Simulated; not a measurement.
**Se: a listed cell, distorted in several ways**

A set of self-consistent runs on Se under moves of single atoms, further strains and shifts, to map its energy surface near the listed cell.

Program: an electronic-structure code. Level of theory: DFT PBE, scalar-relativistic, plane waves, PAW. These are calculated values, not measurements.

## 1. The starting structure

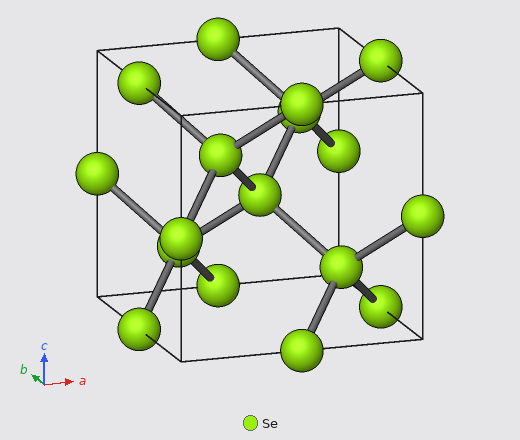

Start, viewed slightly off an axis; selenium green. The cell drawn here is the conventional one.

Structure file:

```cif
data_structure
_symmetry_space_group_name_H-M 'P 1'
_symmetry_Int_Tables_number 1
_cell_length_a 4.4202
_cell_length_b 4.4202
_cell_length_c 4.4202
_cell_angle_alpha 60.000
_cell_angle_beta 60.000
_cell_angle_gamma 60.000
_cell_volume 61.07
loop_
_atom_site_label
_atom_site_type_symbol
_atom_site_fract_x
_atom_site_fract_y
_atom_site_fract_z
_atom_site_occupancy
Se1 Se 0.50000 0.50000 0.50000 1
Se2 Se 0.75000 0.75000 0.75000 1
```

The structure comes from the Materials Project (structure only).

## 2. A single atom displaced

The change: atom 1 (Se) moved by 0.15 Å.

Input file input.yaml:

```yaml
crystal:
  lattice:
    - [0.0, 3.12556657, 3.12556657]
    - [3.12556657, 0.0, 3.12556657]
    - [3.12556657, 3.12556657, 0.0]
  atoms:
    - { symbol: Se, position: [0.5239956495, 0.5239956495, 0.4760043505] }
    - { symbol: Se, position: [0.75, 0.75, 0.75] }
basis:
  ecutwfc: 420
kpoints:
  mp_grid: { grid: [10, 10, 10] }
hamiltonian:
  xc: pbe
scf:
  occupations: { method: gaussian, width: 0.1 }
output:
  forces: true
  stress: true
  eigenvalues: true
```

Command:

```console
> dft run input.yaml --threads 1 --pin off --max-ram 1331MiB --backend cpu --events-out ev --progress --plain --runs-dir out
```

What it wrote, cut to the lines that bear on the results:

```text
Warning: RAYON_NUM_THREADS=1 ignored (pool sized by the plan → 1); use --threads N
[...]
Pseudopotentials: kind: paw
Pseudopotential: Se, paw, valence charge 16, recommended cutoff 420 eV (normal), Se.paw
Functional definition: PBE
[...]
Crystal: 2 atoms, lattice volume = 61.068 Å³
Basis set: ecut = 420 eV, 1243 PW (Γ), exchange–correlation on 60×60×60 points (8 copies of the dense FFT grid, shifted against one another)
Bands: 20, of which v1, the nominal top of the filled ones, is band 16 counted from 1 (15 counted from 0)
Symmetry: 8 space group operations
Space group: Imma (ITA 74), of the structure as read, at distance tolerance 3.9e-5 Å
k-points: 171 of 1000
[...]
SCF iter   1: F=—  HF=-10937.225786 eV  |F-HF|=—  |Δ(HF+E_count)|=         —  Δρ=1.71e-3  dr2=1.79e-3  ethr=1.77e-3  ⟨swp⟩=5.3  Hψ=15542  notcnv=0
[...]
SCF iter   6: F=-10937.225589 eV  HF=-10937.225589 eV  |F-HF|=7.33e-10  |Δ(HF+E_count)|=   5.84e-8  Δρ=1.53e-6  dr2=1.22e-9  ethr=1.76e-10  ⟨swp⟩=2.1  Hψ=11375  notcnv=0
[...]
SCF converged after 6 iterations
Free energy (F): -10937.225589 eV
[...]
E sigma→0 (E₀):  -10937.221798 eV
Entropy (-TS):   -0.007582 eV (-3.791 meV/atom)
Fermi energy:    6.026554 eV
[...]
--- Forces (eV/Å), atoms counted from 1 ---
  atom   1  Se     0.00000000    -0.00000000     1.10898098
  atom   2  Se     0.00000000    -0.00000000    -1.10898098
[...]
--- Stress (GPa, compression-positive) ---
        1.388717      -3.485567       0.000000
       -3.485567       1.388717       0.000000
        0.000000       0.000000       1.635996
  P = ⅓ Tr σ = 1.4711 GPa (14.711 kbar)
--- Band table (eV; the first three rows and the last of 171) ---
  k-point 0: bands = ["-42.5108", "-42.5100", "-42.5012", "-42.4805", "-42.4717", "-42.4567", "-42.4177", "-42.4073", "-42.4054", "-42.4022", "-9.4131", "-4.0180", "1.9389", "2.6537", "3.2275", "4.8596", "5.2526", "5.8137", "10.5016", "13.7535"]
[...]
```

Run time: 22 s. Hardware: 1 thread of an x86-64 CPU, shared host; peak memory 0.46 GiB.

## 3. Variant: ecutwfc 450 eV

input.yaml: that of step 2 with these lines changed.

```diff
@@ -9,3 +9,3 @@
 basis:
-  ecutwfc: 420
+  ecutwfc: "450 eV"
 kpoints:
@@ -18,3 +18,3 @@
   forces: true
+  eigenvalues: true
   stress: true
-  eigenvalues: true
```

Command:

```console
> dft run input.yaml --threads 1 --pin off --max-ram 1331MiB --backend cpu --events-out ev --progress --plain --runs-dir out
```

What it wrote, cut to the lines that bear on the results:

```text
Warning: RAYON_NUM_THREADS=1 ignored (pool sized by the plan → 1); use --threads N
[...]
[... 3 set-up lines as earlier in the session ...]
[...]
Crystal: 2 atoms, lattice volume = 61.068 Å³
Basis set: ecut = 450 eV, 1363 PW (Γ), exchange–correlation on 64×64×64 points (8 copies of the dense FFT grid, shifted against one another)
Bands: 20, of which v1, the nominal top of the filled ones, is band 16 counted from 1 (15 counted from 0)
[... 2 set-up lines as earlier in the session ...]
k-points: 171 of 1000
[...]
SCF iter   1: F=—  HF=-10937.225975 eV  |F-HF|=—  |Δ(HF+E_count)|=         —  Δρ=1.71e-3  dr2=1.79e-3  ethr=1.77e-3  ⟨swp⟩=5.3  Hψ=15329  notcnv=0
[...]
SCF iter   6: F=-10937.225906 eV  HF=-10937.225906 eV  |F-HF|=1.19e-9  |Δ(HF+E_count)|=   6.12e-8  Δρ=1.55e-6  dr2=1.42e-9  ethr=1.84e-10  ⟨swp⟩=2.0  Hψ=11292  notcnv=0
[...]
SCF converged after 6 iterations
Free energy (F): -10937.225906 eV
[...]
E sigma→0 (E₀):  -10937.222115 eV
Entropy (-TS):   -0.007582 eV (-3.791 meV/atom)
Fermi energy:    6.026505 eV
[...]
--- Forces (eV/Å), atoms counted from 1 ---
  atom   1  Se     0.00000000    -0.00000000     1.10891171
  atom   2  Se     0.00000000     0.00000000    -1.10891171
[...]
--- Stress (GPa, compression-positive) ---
        1.388080      -3.485213      -0.000000
       -3.485213       1.388080      -0.000000
        0.000000       0.000000       1.635283
  P = ⅓ Tr σ = 1.4705 GPa (14.705 kbar)
--- Band table (eV; the first three rows and the last of 171) ---
  k-point 0: bands = ["-42.5125", "-42.5118", "-42.5029", "-42.4822", "-42.4734", "-42.4584", "-42.4195", "-42.4090", "-42.4071", "-42.4040", "-9.4132", "-4.0180", "1.9389", "2.6537", "3.2274", "4.8595", "5.2525", "5.8137", "10.5015", "13.7534"]
[...]
```

Wall time 24 s (1 thread of an x86-64 CPU, shared host); peak memory 0.47 GiB.

```csv
run,ending,energy change,pressure (GPa),gap (eV),force (eV/Å),cycles,time
step 2,converged,0,1.5,0.00,1.11,6,22 s
variant,converged,-0.2 meV/atom,1.5,0.00,1.11,6,24 s
```

Changing the cutoff hardly moves the energy: -0.2 meV/atom.

## 4. Forces of step 2

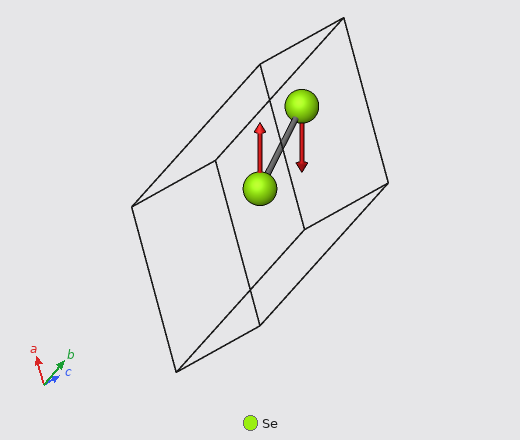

The distorted cell with the forces as red arrows; the longest stands for 1.11 eV/Å.

## 5. A change within a subgroup

Against the listed cell: strain xx, yy, zz, yz, xz, xy = -2.4, -5.4, -2.4, +0.0, +0.0, +0.0 %.

Input file input.yaml:

```yaml
crystal:
  lattice:
    - [0.0, 2.9576611339, 3.051428131]
    - [3.051428131, 0.0, 3.051428131]
    - [3.051428131, 2.9576611339, 0.0]
  atoms:
    - { symbol: Se, position: [0.5, 0.5, 0.5] }
    - { symbol: Se, position: [0.75, 0.75, 0.75] }
basis:
  ecutwfc: 420
kpoints:
  mp_grid: { grid: [10, 10, 10] }
hamiltonian:
  xc: pbe
scf:
  occupations: { method: gaussian, width: 0.1 }
output:
  forces: true
  stress: true
  eigenvalues: true
```

Command:

```console
> dft run input.yaml --threads 1 --pin off --max-ram 1331MiB --backend cpu --events-out ev --progress --plain --runs-dir out
```

What it wrote, cut to the lines that bear on the results:

```text
Warning: RAYON_NUM_THREADS=1 ignored (pool sized by the plan → 1); use --threads N
[...]
[... 3 set-up lines as earlier in the session ...]
[...]
Crystal: 2 atoms, lattice volume = 55.079 Å³
Basis set: ecut = 420 eV, 1049 PW (Γ), exchange–correlation on 60×60×60 points (8 copies of the dense FFT grid, shifted against one another)
Bands: 20, of which v1, the nominal top of the filled ones, is band 16 counted from 1 (15 counted from 0)
Symmetry: 16 space group operations
Space group: I41/amd (ITA 141), of the structure as read, at distance tolerance 3.8e-5 Å
k-points: 102 of 1000
[...]
SCF iter   1: F=—  HF=-10936.978639 eV  |F-HF|=—  |Δ(HF+E_count)|=         —  Δρ=1.40e-3  dr2=7.84e-4  ethr=1.77e-3  ⟨swp⟩=5.3  Hψ=9288  notcnv=0
[...]
SCF iter   6: F=-10936.978361 eV  HF=-10936.978361 eV  |F-HF|=9.46e-11  |Δ(HF+E_count)|=   1.40e-8  Δρ=4.94e-7  dr2=9.15e-11  ethr=1.26e-11  ⟨swp⟩=1.2  Hψ=6169  notcnv=0
[...]
SCF converged after 6 iterations
Free energy (F): -10936.978361 eV
[...]
E sigma→0 (E₀):  -10936.974213 eV
Entropy (-TS):   -0.008297 eV (-4.148 meV/atom)
Fermi energy:    7.483310 eV
[...]
--- Forces (eV/Å), atoms counted from 1 ---
  atom   1  Se    -0.00000000     0.00000000     0.00000000
  atom   2  Se    -0.00000000    -0.00000000    -0.00000000
[...]
--- Stress (GPa, compression-positive) ---
        7.599196      -0.000000      -0.000000
       -0.000000       6.776271       0.000000
       -0.000000       0.000000       7.599196
  P = ⅓ Tr σ = 7.3249 GPa (73.249 kbar)
--- Band table (eV; the first three rows and the last of 102) ---
  k-point 0: bands = ["-41.2812", "-41.2724", "-41.2704", "-41.2704", "-41.2591", "-41.2514", "-41.2470", "-41.2391", "-41.2388", "-41.2388", "-8.7679", "-2.3388", "3.5102", "3.5102", "3.7139", "6.4149", "6.5732", "6.5732", "11.8439", "14.7798"]
[...]
```

Wall time 12 s (1 thread of an x86-64 CPU, shared host); peak memory 0.4 GiB.

## 6. A change within a subgroup

What differs from the listed cell: strain xx, yy, zz, yz, xz, xy = +1.3, +2.8, +2.8, +0.3, -0.2, +0.2 %; atoms moved by 0.03 Å root mean square, at most 0.03 Å.

Input file input.yaml:

```yaml
crystal:
  lattice:
    - [0.0, 3.2205837937, 3.2205837937]
    - [3.1600728249, 0.0136274702, 3.2069563235]
    - [3.1714498872, 3.2183333858, 0.0022504079]
  atoms:
    - { symbol: Se, position: [0.4999634441, 0.5068233536, 0.4932497582] }
    - { symbol: Se, position: [0.7500365559, 0.7431766464, 0.7567502418] }
basis:
  ecutwfc: 420
kpoints:
  mp_grid: { grid: [10, 10, 10] }
hamiltonian:
  xc: pbe
scf:
  occupations: { method: gaussian, width: 0.1 }
output:
  forces: true
  stress: true
  eigenvalues: true
  populations: true
```

Command:

```console
> dft run input.yaml --threads 1 --pin off --max-ram 1331MiB --backend cpu --events-out ev --progress --plain --runs-dir out
```

What it wrote, cut to the lines that bear on the results:

```text
Warning: RAYON_NUM_THREADS=1 ignored (pool sized by the plan → 1); use --threads N
[...]
[... 3 set-up lines as earlier in the session ...]
[...]
Crystal: 2 atoms, lattice volume = 65.347 Å³
Basis set: ecut = 420 eV, 1255 PW (Γ), exchange–correlation on 64×64×64 points (8 copies of the dense FFT grid, shifted against one another)
Bands: 20, of which v1, the nominal top of the filled ones, is band 16 counted from 1 (15 counted from 0)
Symmetry: 4 space group operations
Space group: C2/m (ITA 12), of the structure as read, at distance tolerance 4.0e-5 Å
k-points: 282 of 1000
[...]
SCF iter   1: F=—  HF=-10937.150847 eV  |F-HF|=—  |Δ(HF+E_count)|=         —  Δρ=1.14e-3  dr2=7.48e-4  ethr=1.77e-3  ⟨swp⟩=5.3  Hψ=25410  notcnv=0
[...]
SCF iter   6: F=-10937.150994 eV  HF=-10937.150994 eV  |F-HF|=6.37e-10  |Δ(HF+E_count)|=   5.75e-9  Δρ=1.73e-6  dr2=2.34e-9  ethr=1.12e-10  ⟨swp⟩=2.1  Hψ=21044  notcnv=0
[...]
SCF converged after 6 iterations
Free energy (F): -10937.150994 eV
[...]
E sigma→0 (E₀):  -10937.146341 eV
Entropy (-TS):   -0.009305 eV (-4.653 meV/atom)
Fermi energy:    5.251510 eV
[...]
--- Forces (eV/Å), atoms counted from 1 ---
  atom   1  Se    -0.10100071    -0.30042767     0.30042767
  atom   2  Se     0.10100071     0.30042767    -0.30042767
[...]
--- Stress (GPa, compression-positive) ---
       -1.256690      -1.047804       1.047804
       -1.047804      -1.033547       0.161242
        1.047804       0.161242      -1.033547
  P = ⅓ Tr σ = -1.1079 GPa (-11.079 kbar)
--- Band table (eV; the first three rows and the last of 282) ---
  k-point 0: bands = ["-43.2206", "-43.2095", "-43.2082", "-43.2031", "-43.1930", "-43.1915", "-43.1754", "-43.1753", "-43.1706", "-43.1657", "-9.7711", "-5.0578", "1.7669", "1.9864", "2.2455", "4.4106", "4.5699", "4.7420", "9.7032", "12.9230"]
[...]
--- Löwdin populations: 2 sites ---
  site symbol       q [e]
     0     Se     15.9664
     1     Se     15.9664
  spilling = 0.002101 (of n_electrons = 32.000000)
```

Run time: 47 s. Hardware: 1 thread of an x86-64 CPU, shared host; peak memory 0.55 GiB.

By site:

```csv
atom,Löwdin electrons
Se1,15.97
Se2,15.97
```

## 7. A distortion of lower symmetry

What differs from the listed cell: strain xx, yy, zz, yz, xz, xy = -4.6, -4.6, -1.6, +0.0, +0.0, +0.0 %.

Input file input.yaml:

```yaml
crystal:
  lattice:
    - [0.0, 2.9826031551, 3.0763701522]
    - [2.9826031551, 0.0, 3.0763701522]
    - [2.9826031551, 2.9826031551, 0.0]
  atoms:
    - { symbol: Se, position: [0.5, 0.5, 0.5] }
    - { symbol: Se, position: [0.75, 0.75, 0.75] }
basis:
  ecutwfc: 420
kpoints:
  mp_grid: { grid: [10, 10, 10] }
hamiltonian:
  xc: pbe
scf:
  occupations: { method: gaussian, width: 0.1 }
output:
  forces: true
  stress: true
  eigenvalues: true
```

Command:

```console
> dft run input.yaml --threads 1 --pin off --max-ram 1331MiB --backend cpu --events-out ev --progress --plain --runs-dir out
```

What it wrote, cut to the lines that bear on the results:

```text
Warning: RAYON_NUM_THREADS=1 ignored (pool sized by the plan → 1); use --threads N
[...]
[... 3 set-up lines as earlier in the session ...]
[...]
Crystal: 2 atoms, lattice volume = 54.734 Å³
Basis set: ecut = 420 eV, 1063 PW (Γ), exchange–correlation on 60×60×60 points (8 copies of the dense FFT grid, shifted against one another)
Bands: 20, of which v1, the nominal top of the filled ones, is band 16 counted from 1 (15 counted from 0)
[... 2 set-up lines as earlier in the session ...]
k-points: 102 of 1000
[...]
SCF iter   1: F=—  HF=-10936.963128 eV  |F-HF|=—  |Δ(HF+E_count)|=         —  Δρ=1.43e-3  dr2=7.96e-4  ethr=1.77e-3  ⟨swp⟩=5.2  Hψ=9272  notcnv=0
[...]
SCF iter   6: F=-10936.962890 eV  HF=-10936.962890 eV  |F-HF|=1.62e-10  |Δ(HF+E_count)|=   1.23e-8  Δρ=4.99e-7  dr2=1.59e-10  ethr=1.31e-11  ⟨swp⟩=1.4  Hψ=6223  notcnv=0
[...]
SCF converged after 6 iterations
Free energy (F): -10936.962890 eV
[...]
E sigma→0 (E₀):  -10936.959059 eV
Entropy (-TS):   -0.007663 eV (-3.832 meV/atom)
Fermi energy:    7.571836 eV
[...]
--- Forces (eV/Å), atoms counted from 1 ---
  atom   1  Se     0.00000000     0.00000000     0.00000000
  atom   2  Se    -0.00000000    -0.00000000     0.00000000
[...]
--- Stress (GPa, compression-positive) ---
        7.375638       0.000000       0.000000
        0.000000       7.375638       0.000000
        0.000000       0.000000       8.458963
  P = ⅓ Tr σ = 7.7367 GPa (77.367 kbar)
--- Band table (eV; the first three rows and the last of 102) ---
  k-point 0: bands = ["-41.2024", "-41.2024", "-41.1972", "-41.1910", "-41.1831", "-41.1758", "-41.1684", "-41.1684", "-41.1626", "-41.1596", "-8.7297", "-2.2293", "3.4993", "3.7119", "3.7119", "6.5440", "6.5440", "6.7020", "11.9291", "14.8484"]
[...]
```

Wall time 11 s (1 thread of an x86-64 CPU, shared host); peak memory 0.4 GiB.

## 8. Summary of results

```
step                            case  energy (meV/atom)  pressure (GPa)  largest force (eV/Å)  gap on the mesh (eV)
   2         a single atom displaced               +0.0             1.5                  1.11                  0.00
   5      a change within a subgroup             +123.8             7.3                  0.00                  0.00
   6      a change within a subgroup              +37.7            -1.1                  0.44                  0.00
   7  a distortion of lower symmetry             +131.4             7.7                  0.00                  0.00
```

Energies are counted from step 2, with the smearing taken to zero. A gap of 0.00 means none on the mesh at this level.

In words: Among the distorted cells of the listed formula and level the largest force, 1.11 eV/Å, comes in step 2, shared by 2 atoms. The pressure is 7.7 GPa in the smallest cell and -1.1 GPa in the largest; between them shape and moved atoms count too. The distorted cells of the listed formula and level show no gap on the mesh. The final runs have no spin polarisation, so no magnetic state was tried and one may lie lower.
